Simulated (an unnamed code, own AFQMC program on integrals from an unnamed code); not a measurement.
# RuOF (doublet): quantum Monte Carlo beside coupled cluster at angle O2–Ru1–F3 = 159.6°, def2-SVP

Aim: compute RuOF (doublet) with auxiliary-field quantum Monte Carlo on the same integrals as coupled cluster, and set the energies side by side.

Computed with the unnamed code, Gaussian basis, and an in-house AFQMC program on its integrals; all values are calculated. Level: def2-SVP, frozen cores.

To be run: CCSD(T) on ROHF; PBE (unrestricted); CCSDT(Q) on ROHF; r2SCAN (unrestricted); PBE0 (unrestricted); B3LYP (unrestricted); wB97M-V (unrestricted); B2PLYP (unrestricted); Phaseless AFQMC, CISD trial on ROHF; CCSD(T) on UHF; CCSDT(Q) on UHF; Phaseless AFQMC, CISD trial on UHF.

## Step 1: What is computed

The geometry derives from a PBE0/def2-TZVP stationary point (not a proven minimum). One angle is set to the value named; bond lengths are kept. No spin-orbit coupling is included. Elements past krypton take def2 core potentials.

3 atoms, charge 0, spin multiplicity 2.

Atoms are counted from 1 here; the program's logs count them from 0.

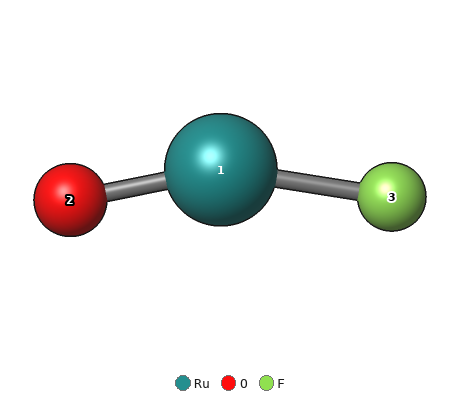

The structure; ruthenium teal, oxygen red, fluorine green; atoms are numbered from 1 in the order of the file.

Geometry (Å):

```xyz
3
charge 0, multiplicity 2
Ru   -0.07870    0.00000   -0.06360
O     0.20730    0.00000   -1.65318
F     0.24412    0.00000    1.73058
```

## Step 2: CCSD(T) on ROHF

Input file in.yaml:

```yaml
crystal:
  periodic: [false, false, false]
  atoms:
    - {symbol: Ru, position_ang: [-0.078705, 0.000000, -0.063604]}
    - {symbol: O, position_ang: [0.207305, 0.000000, -1.653179]}
    - {symbol: F, position_ang: [0.244121, 0.000000, 1.730584]}
basis:
  gaussian: {orbitals: def2-SVP}
magnetization: {spin_polarized: false, initial_magnetization: 1}
correlation: {method: ccsd_t, electrons: outside_noble_gas, hamiltonian_folder: ham}
```

Command:

```bash
> dft run in.yaml --threads 1 --pin off --events-out ev --progress --plain --max-ram 24576MiB --backend cuda --devices 0, --max-vram 18GiB
```

The program printed, shortened:

```text
Functional definition: HF
  name "HF"
  cite "Fock, Z. Phys. 61, 126 (1930) doi:10.1007/BF01340294"
  parent pbe
[...]
588 factors; integrals over basis functions are off by at most 6.2e-4 eV
[...]
mean field -7297.08772107 eV, -268.1630276058 hartree, gradient 2.8e-6 eV, S^2 0.750000; 25 other end points of the search recorded, 0 dependent functions left out
[...]
determinant -7297.08772107 eV, -268.1630276058 hartree, with singles and doubles -7313.17402679 eV, -268.7541884370 hartree
determinant -7297.03507939 eV, -268.1610930595 hartree, with singles and doubles -7313.55329010 eV, -268.7681261069 hartree
determinant -7296.72260640 eV, -268.1496098891 hartree, with singles and doubles -7312.98083470 eV, -268.7470887589 hartree
determinant -7296.03429867 eV, -268.1243150466 hartree, with singles and doubles -7312.63927375 eV, -268.7345366252 hartree
determinant -7296.02689569 eV, -268.1240429918 hartree, with singles and doubles -7312.63914236 eV, -268.7345317968 hartree
determinant -7295.70683919 eV, -268.1122811325 hartree, with singles and doubles -7311.25255400 eV, -268.6835756147 hartree
determinant -7295.66689371 eV, -268.1108131634 hartree, with singles and doubles -7311.23786149 eV, -268.6830356746 hartree
determinant -7295.12285978 eV, -268.0908202851 hartree, with singles and doubles -7310.76281244 eV, -268.6655779441 hartree
determinant -7295.05865266 eV, -268.0884607168 hartree, with singles and doubles -7310.71223755 eV, -268.6637193513 hartree
determinant -7293.77860846 eV, -268.0414199603 hartree, with singles and doubles -7310.08029462 eV, -268.6404958769 hartree
determinant -7293.77498657 eV, -268.0412868580 hartree, with singles and doubles -7310.04574734 eV, -268.6392262880 hartree
determinant -7297.08772107 eV, -268.1630276058 hartree, with singles and doubles -7313.18338063 eV, -268.7545321845 hartree
determinant -7297.03507939 eV, -268.1610930595 hartree, with singles and doubles -7313.57621842 eV, -268.7689687071 hartree
unrestricted determinant -7297.58291580 eV, -268.1812256763 hartree, S^2 1.9722
6 core orbitals not correlated: weight in the atoms' cores, before any rotation towards them, 0.987 or more for the frozen orbitals, at most 0.008 for the correlated occupied ones
reference -7297.03507939 eV, -268.1610930595 hartree; 11, 10 occupied and 42, 43 virtual orbitals, 588 factors
second order -17.35005854 eV of doubles, -0.02194000 eV of singles
cycle   1  -16.54114603 eV  change   -7.0e-6 eV  update   5.9e-6
perturbative correction -0.89675888 eV, -0.0329552809 hartree
Total energy: -7314.47298429 eV, -268.8019242449 hartree
```

Run time: 16 s. Hardware: 1 × NVIDIA H100 80GB HBM3 with 1 thread of AMD EPYC 7R13 (Zen 3), shared host; peak host memory 1.7 GiB.

From the report: correlation -17.4379 eV; T1 0.050; largest double amplitude 0.06.

This run also writes the integrals to the folder ham.

## Step 3: PBE (unrestricted)

Input file in.yaml:

```yaml
crystal:
  periodic: [false, false, false]
  atoms:
    - {symbol: Ru, position_ang: [-0.078705, 0.000000, -0.063604]}
    - {symbol: O, position_ang: [0.207305, 0.000000, -1.653179]}
    - {symbol: F, position_ang: [0.244121, 0.000000, 1.730584]}
basis:
  gaussian: {orbitals: def2-SVP}
magnetization: {spin_polarized: true, initial_magnetization: 1}
hamiltonian: {xc: {name: PBE}}
output: {orbitals: {seedname: orbitals}}
```

Command:

```bash
> dft run in.yaml --threads 1 --pin off --events-out ev --progress --plain --max-ram 8192MiB --backend cpu
```

The program printed, shortened:

```text
Functional definition: PBE
  name "PBE"
  cite "Perdew, Burke & Ernzerhof, Phys. Rev. Lett. 77, 3865 (1996) doi:10.1103/PhysRevLett.77.3865"
  parent pbe
[...]
590 factors; their error is unknown
[...]
mean field -7337.68532498 eV, -269.6549620312 hartree, gradient 6.6e-6 eV, S^2 0.763179; 11 other end points of the search recorded, 0 dependent functions left out
reference -7337.68537424 eV, -269.6549638416 hartree; 17, 16 occupied and 42, 43 virtual orbitals, 590 factors
Total energy: -7337.68537424 eV, -269.6549638416 hartree
```

Run time: 19 s. Hardware: 1 thread of AMD EPYC 7R13 (Zen 3), shared host; peak memory 1.7 GiB.

From the report: ⟨S²⟩ of the determinant 0.763 (pure doublet: 0.75).

## Step 4: CCSDT(Q) on ROHF

Edit in.yaml of step 3 so:

```diff
@@ -8,4 +8,3 @@
   gaussian: {orbitals: def2-SVP}
-magnetization: {spin_polarized: true, initial_magnetization: 1}
-hamiltonian: {xc: {name: PBE}}
-output: {orbitals: {seedname: orbitals}}
+magnetization: {spin_polarized: false, initial_magnetization: 1}
+correlation: {method: ccsdt_q, electrons: outside_noble_gas}
```

Command:

```bash
> dft run in.yaml --threads 1 --pin off --events-out ev --progress --plain --max-ram 24576MiB --backend cuda --devices 0, --max-vram 18GiB
```

The program printed, shortened:

```text
Functional definition: HF
  name "HF"
  cite "Fock, Z. Phys. 61, 126 (1930) doi:10.1007/BF01340294"
  parent pbe
[...]
1052 factors; integrals over basis functions are off by at most 1.5e-7 eV
[...]
mean field -7297.08811463 eV, -268.1630420686 hartree, gradient 2.8e-6 eV, S^2 0.750000; 25 other end points of the search recorded, 0 dependent functions left out
[...]
determinant -7297.08811463 eV, -268.1630420686 hartree, with singles and doubles -7313.17443675 eV, -268.7542035027 hartree
determinant -7297.03543436 eV, -268.1611061045 hartree, with singles and doubles -7313.55365147 eV, -268.7681393869 hartree
determinant -7296.72299097 eV, -268.1496240215 hartree, with singles and doubles -7312.98125744 eV, -268.7471042940 hartree
determinant -7296.03458883 eV, -268.1243257097 hartree, with singles and doubles -7312.63957686 eV, -268.7345477645 hartree
[...]
determinant -7293.77525798 eV, -268.0412968324 hartree, with singles and doubles -7310.04603947 eV, -268.6392370234 hartree
determinant -7297.08811463 eV, -268.1630420686 hartree, with singles and doubles -7313.18378991 eV, -268.7545472251 hartree
determinant -7297.03543436 eV, -268.1611061045 hartree, with singles and doubles -7313.57658611 eV, -268.7689822192 hartree
unrestricted determinant -7297.58328727 eV, -268.1812393277 hartree, S^2 1.9721
6 core orbitals not correlated: weight in the atoms' cores, before any rotation towards them, 0.987 or more for the frozen orbitals, at most 0.008 for the correlated occupied ones
reference -7297.03543436 eV, -268.1611061045 hartree; 11, 10 occupied and 42, 43 virtual orbitals, 1052 factors
second order -17.35008311 eV of doubles, -0.02194066 eV of singles
cycle   1  -14.94351794 eV  change     2.4e0 eV  update   3.0e-1
[...]
cycle  44  -17.45346240 eV  change   -8.7e-7 eV  update   1.5e-6
perturbative correction -0.02985485 eV, -0.0010971456 hartree
Total energy: -7314.51875161 eV, -268.8036061627 hartree
```

Run time: 37 s. Hardware: 1 × NVIDIA H100 80GB HBM3 with 1 thread of AMD EPYC 7R13 (Zen 3), shared host; peak host memory 1.7 GiB.

From the report: correlation -17.4833 eV; T1 0.051; largest double amplitude 0.08.

## Step 5: r2SCAN (unrestricted)

Edit in.yaml of step 4 so:

```diff
@@ -8,3 +8,3 @@
   gaussian: {orbitals: def2-SVP}
-magnetization: {spin_polarized: false, initial_magnetization: 1}
-correlation: {method: ccsdt_q, electrons: outside_noble_gas}
+magnetization: {spin_polarized: true, initial_magnetization: 1}
+hamiltonian: {xc: {name: r2SCAN}}
```

Command:

```bash
> dft run in.yaml --threads 1 --pin off --events-out ev --progress --plain --max-ram 8192MiB --backend cpu
```

The program printed, shortened:

```text
Functional definition: r2SCAN
  name "r2SCAN"
  cite "Furness, Kaplan, Ning, Perdew & Sun, J. Phys. Chem. Lett. 11, 8208 (2020) doi:10.1021/acs.jpclett.0c02405"
  cite "Furness, Kaplan, Ning, Perdew & Sun, J. Phys. Chem. Lett. 11, 9248 (2020) doi:10.1021/acs.jpclett.0c03077"
  parent r2scan
[...]
590 factors; their error is unknown
[...]
mean field -7340.03001206 eV, -269.7411276920 hartree, gradient 7.6e-6 eV, S^2 0.990915; 8 other end points of the search recorded, 0 dependent functions left out
reference -7340.03004022 eV, -269.7411287269 hartree; 17, 16 occupied and 42, 43 virtual orbitals, 590 factors
Total energy: -7340.03004022 eV, -269.7411287269 hartree
```

It took 43 s on 1 thread of AMD EPYC 7R13 (Zen 3), shared host; peak memory 1.7 GiB.

From the report: ⟨S²⟩ of the determinant 0.991 (pure doublet: 0.75).

## Step 6: PBE0 (unrestricted)

Edit in.yaml of step 5 so:

```diff
@@ -9,2 +9,3 @@
 magnetization: {spin_polarized: true, initial_magnetization: 1}
-hamiltonian: {xc: {name: r2SCAN}}
+hamiltonian: {xc: {name: PBE0}}
+output: {orbitals: {seedname: orbitals}}
```

Same command.

The program printed, shortened:

```text
Functional definition: PBE0
  name "PBE0"
  cite "Adamo & Barone, J. Chem. Phys. 110, 6158 (1999) doi:10.1063/1.478522"
  cite "Perdew, Burke & Ernzerhof, Phys. Rev. Lett. 77, 3865 (1996) doi:10.1103/PhysRevLett.77.3865"
  parent pbe
[...]
588 factors; integrals over basis functions are off by at most 6.2e-4 eV
[...]
mean field -7335.61913355 eV, -269.5790308966 hartree, gradient 1.0e-5 eV, S^2 0.834668; 4 other end points of the search recorded, 0 dependent functions left out
reference -7335.61917151 eV, -269.5790322916 hartree; 17, 16 occupied and 42, 43 virtual orbitals, 588 factors
Total energy: -7335.61917151 eV, -269.5790322916 hartree
```

It took 7.5 s on 1 thread of AMD EPYC 7R13 (Zen 3), shared host; peak memory 1.7 GiB.

From the report: ⟨S²⟩ of the determinant 0.835 (pure doublet: 0.75).

## Step 7: B3LYP (unrestricted)

Edit in.yaml of step 6 so:

```diff
@@ -9,3 +9,2 @@
 magnetization: {spin_polarized: true, initial_magnetization: 1}
-hamiltonian: {xc: {name: PBE0}}
-output: {orbitals: {seedname: orbitals}}
+hamiltonian: {xc: {name: B3LYP}}
```

The command is unchanged.

The program printed, shortened:

```text
Functional definition: B3LYP
  name "B3LYP"
  cite "Stephens, Devlin, Chabalowski & Frisch, J. Phys. Chem. 98, 11623 (1994) doi:10.1021/j100096a001"
  cite "Becke, Phys. Rev. A 38, 3098 (1988) doi:10.1103/PhysRevA.38.3098"
  cite "Lee, Yang & Parr, Phys. Rev. B 37, 785 (1988) doi:10.1103/PhysRevB.37.785"
  cite "Vosko, Wilk & Nusair, Can. J. Phys. 58, 1200 (1980) doi:10.1139/p80-159"
[...]
588 factors; integrals over basis functions are off by at most 6.2e-4 eV
[...]
mean field -7341.80508949 eV, -269.8063605845 hartree, gradient 7.3e-6 eV, S^2 0.769073; 6 other end points of the search recorded, 0 dependent functions left out
reference -7341.80531203 eV, -269.8063687626 hartree; 17, 16 occupied and 42, 43 virtual orbitals, 588 factors
Total energy: -7341.80531203 eV, -269.8063687626 hartree
```

Wall time 12 s (1 thread of AMD EPYC 7R13 (Zen 3), shared host); peak memory 1.7 GiB.

From the report: ⟨S²⟩ of the determinant 0.769 (pure doublet: 0.75).

## Step 8: wB97M-V (unrestricted)

Edit in.yaml of step 7 so:

```diff
@@ -9,2 +9,3 @@
 magnetization: {spin_polarized: true, initial_magnetization: 1}
-hamiltonian: {xc: {name: B3LYP}}
+hamiltonian: {xc: {name: wB97M-V}}
+output: {orbitals: {seedname: orbitals}}
```

Launched as before.

The program printed, shortened:

```text
Functional definition: wB97M-V
  name "wB97M-V"
  cite "Mardirossian & Head-Gordon, J. Chem. Phys. 144, 214110 (2016) doi:10.1063/1.4952647"
  cite "Becke, J. Chem. Phys. 107, 8554 (1997) doi:10.1063/1.475007"
  cite "Vydrov & Van Voorhis, J. Chem. Phys. 133, 244103 (2010) doi:10.1063/1.3521275"
  # Of w^i u^j: cxij and so on, Table III.
[...]
  gx(w, u) = 1 - cx + cx01*u + cx10*w
  gss(w, u) = css00 + css04*u^4 + css10*w + css20*w^2 + css43*w^4*u^3
  gos(w, u) = cos00 + cos10*w + (cos20 + cos21*u)*w^2 + (cos60 + cos61*u)*w^6
[...]
      + integral(e_c_pw_mod_opposite_spin*gos(b97_w_opposite, b97_u_opposite)) + vv10(b, c)
588 factors; integrals over basis functions are off by at most 6.2e-4 eV
124 factors; integrals over basis functions are off by at most 1.9e-5 eV
[...]
mean field -7336.97045618 eV, -269.6286910876 hartree, gradient 9.8e-6 eV, S^2 0.758966; 4 other end points of the search recorded, 0 dependent functions left out
reference -7336.97051276 eV, -269.6286931666 hartree; 17, 16 occupied and 42, 43 virtual orbitals, 588 factors
Total energy: -7336.97051276 eV, -269.6286931666 hartree
```

Wall time 33 s (1 thread of AMD EPYC 7R13 (Zen 3), shared host); peak memory 1.7 GiB.

From the report: ⟨S²⟩ of the determinant 0.759 (pure doublet: 0.75).

## Step 9: B2PLYP (unrestricted)

Edit in.yaml of step 8 so:

```diff
@@ -9,3 +9,3 @@
 magnetization: {spin_polarized: true, initial_magnetization: 1}
-hamiltonian: {xc: {name: wB97M-V}}
-output: {orbitals: {seedname: orbitals}}
+hamiltonian: {xc: {name: B2PLYP}}
+correlation: {electrons: outside_noble_gas}
```

Same command.

The program printed, shortened:

```text
Functional definition: B2PLYP
  name "B2PLYP"
  cite "Grimme, J. Chem. Phys. 124, 034108 (2006) doi:10.1063/1.2148954"
  cite "Becke, Phys. Rev. A 38, 3098 (1988) doi:10.1103/PhysRevA.38.3098"
  cite "Lee, Yang & Parr, Phys. Rev. B 37, 785 (1988) doi:10.1103/PhysRevB.37.785"
[...]
588 factors; integrals over basis functions are off by at most 6.2e-4 eV
[...]
mean field -7325.64929977 eV, -269.2126462633 hartree, gradient 6.9e-6 eV, S^2 0.974346; 6 other end points of the search recorded, 0 dependent functions left out
6 core orbitals not correlated: weight in the atoms' cores, before any rotation towards them, 0.991 or more for the frozen orbitals, at most 0.006 for the correlated occupied ones
reference -7325.64943950 eV, -269.2126513983 hartree; 11, 10 occupied and 42, 43 virtual orbitals, 588 factors
second order -22.76127694 eV of doubles, -0.00000000 eV of singles
Total energy: -7331.79498428 eV, -269.4384960031 hartree
```

It took 14 s on 1 thread of AMD EPYC 7R13 (Zen 3), shared host; peak memory 1.7 GiB.

From the report: ⟨S²⟩ of the determinant 0.974 (pure doublet: 0.75).

## Step 10: Phaseless AFQMC, CISD trial on ROHF

It reads the integrals that the CCSD(T) run on this determinant wrote.

Command:

```bash
> afqmc ham --method phaseless --trial cisd --walkers 4000 --populations 20 --least-time 60 --time-step 0.005 --steps-per-block 50 --equilibration-blocks 40 --max-blocks 4000 --target-error 0.00028 --factor-cut 1e-05 --start spin_pure --seed 8496 --release-times 0.24,0.48,0.8,1.2 --release-step 0.04 --release-every 4 --taylor-order 6
```

The program printed:

```text
orbitals 53  electrons 11 10  factors 442 of 588
reference energy -268.16109306 Eh
CCSD correlation -0.60787581 Eh in 30 cycles, weight of the determinant in the CISD state 0.7588
energy of the start -268.768963 Eh
 block  time / (1/Eh)  mean weight  energy / Eh
     1     0.250  0.9999  -268.757612
     2     0.500  1.0002  -268.769881
     3     0.750  0.9999  -268.781647
     4     1.000  1.0001  -268.785728
     5     1.250  0.9997  -268.791606
     6     1.500  0.9997  -268.793037
     7     1.750  0.9999  -268.798529
     8     2.000  0.9992  -268.797518
     9     2.250  0.9999  -268.796870
    10     2.500  1.0003  -268.801429
    13     3.250  0.9999  -268.803669
    19     4.750  0.9996  -268.803369
    25     6.250  0.9995  -268.800721
    31     7.750  1.0004  -268.801523
    37     9.250  1.0003  -268.809809
    43    10.750  1.0007  -268.808913
    49    12.250  0.9999  -268.801009
    55    13.750  1.0004  -268.804748
    61    15.250  1.0004  -268.807123
    67    16.750  1.0000  -268.798545
    73    18.250  0.9997  -268.806276
    79    19.750  0.9998  -268.803010
    85    21.250  1.0003  -268.810237
    91    22.750  0.9999  -268.801951
    97    24.250  0.9999  -268.802297
   103    25.750  1.0000  -268.796373
   109    27.250  0.9996  -268.797149
   115    28.750  1.0005  -268.806100
   121    30.250  1.0002  -268.806591
   127    31.750  0.9992  -268.801533
   133    33.250  1.0001  -268.803473
   139    34.750  1.0003  -268.804784
   145    36.250  0.9998  -268.805781
   151    37.750  0.9999  -268.801640
   157    39.250  0.9997  -268.804442
   163    40.750  0.9997  -268.800554
   169    42.250  1.0004  -268.803009
   175    43.750  0.9998  -268.802579
   181    45.250  0.9995  -268.802639
   187    46.750  1.0001  -268.801032
   193    48.250  1.0001  -268.799613
   199    49.750  0.9999  -268.796714
   205    51.250  0.9998  -268.803560
   211    52.750  0.9999  -268.803870
   217    54.250  1.0000  -268.801704
   223    55.750  1.0000  -268.802117
   229    57.250  0.9999  -268.809578
   235    58.750  1.0001  -268.808166
   241    60.250  1.0005  -268.807709
   247    61.750  0.9999  -268.799480
   253    63.250  1.0000  -268.803834
error from the spread of 20 populations
released: time / (1/Eh)  energy / Eh  error  mean overlap
  0.24  -268.804407  0.000488  0.9965
  0.48  -268.805032  0.000455  0.9950
  0.80  -268.804387  0.000573  0.9917
  1.20  -268.805953  0.000406  0.9897
energy -268.802984 +/- 0.000443 Eh
```

Energy -7314.5018 ± 0.0121 eV. Caveats: constraint bias not in the error; error above the target.

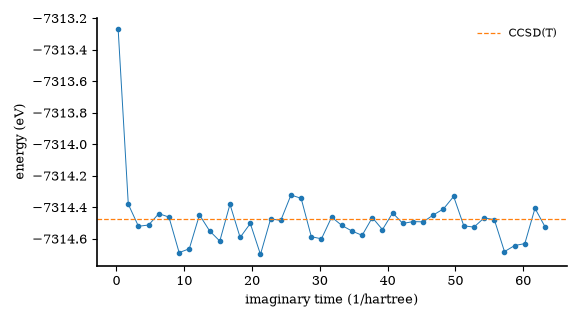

Block energies along the walk.

## Step 11: CCSD(T) on UHF

Edit in.yaml of step 9 so:

```diff
@@ -9,3 +9,2 @@
 magnetization: {spin_polarized: true, initial_magnetization: 1}
-hamiltonian: {xc: {name: B2PLYP}}
-correlation: {electrons: outside_noble_gas}
+correlation: {method: ccsd_t, electrons: outside_noble_gas, hamiltonian_folder: ham}
```

Command:

```bash
> dft run in.yaml --threads 1 --pin off --events-out ev --progress --plain --max-ram 24576MiB --backend cuda --devices 0, --max-vram 18GiB
```

The program printed, shortened:

```text
Functional definition: HF
  name "HF"
  cite "Fock, Z. Phys. 61, 126 (1930) doi:10.1007/BF01340294"
  parent pbe
[...]
588 factors; integrals over basis functions are off by at most 6.2e-4 eV
[...]
mean field -7297.58291580 eV, -268.1812256763 hartree, gradient 2.2e-8 eV, S^2 1.972157; 59 other end points of the search recorded, 0 dependent functions left out
determinant -7297.58291580 eV, -268.1812256763 hartree, with singles and doubles -7313.18078658 eV, -268.7544368548 hartree
determinant -7297.57833412 eV, -268.1810573028 hartree, with singles and doubles -7313.19001981 eV, -268.7547761700 hartree
determinant -7297.56312796 eV, -268.1804984864 hartree, with singles and doubles -7313.27683491 eV, -268.7579665660 hartree
determinant -7297.56271697 eV, -268.1804833829 hartree, with singles and doubles -7313.30217586 eV, -268.7588978284 hartree
[...]
determinant -7297.21568887 eV, -268.1677303356 hartree, with singles and doubles -7313.52063662 eV, -268.7669261133 hartree
determinant -7297.21209292 eV, -268.1675981869 hartree, with singles and doubles -7313.54337735 eV, -268.7677618199 hartree
6 core orbitals not correlated: weight in the atoms' cores, before any rotation towards them, 0.990 or more for the frozen orbitals, at most 0.007 for the correlated occupied ones
reference -7297.33381245 eV, -268.1720712970 hartree; 11, 10 occupied and 42, 43 virtual orbitals, 588 factors
second order -15.51053259 eV of doubles, -0.00000000 eV of singles
cycle   1  -16.22729326 eV  change    3.5e-6 eV  update   6.2e-6
[...]
cycle   5  -16.22730263 eV  change   -3.8e-6 eV  update   2.3e-6
perturbative correction -0.76021784 eV, -0.0279374904 hartree
WARN: the results are in doubt because among natural orbitals full CI differs from the method by -0.098 eV
Total energy: -7314.32133292 eV, -268.7963511598 hartree
In doubt: among natural orbitals full CI differs from the method by -0.098 eV
```

Run time: 25 s. Hardware: 1 × NVIDIA H100 80GB HBM3 with 1 thread of AMD EPYC 7R13 (Zen 3), shared host; peak host memory 1.7 GiB.

From the report: ⟨S²⟩ of the determinant 1.766 (pure doublet: 0.75); correlation -16.9875 eV; T1 0.096; largest double amplitude 0.06. The determinant is far from a pure spin state, so its energy mixes those of several spin states (harmless only where they are near-degenerate, as at dissociation). Mind the lines of doubt at the end of the log.

This run also writes the integrals to the folder ham.

[end of part 1 of 2]
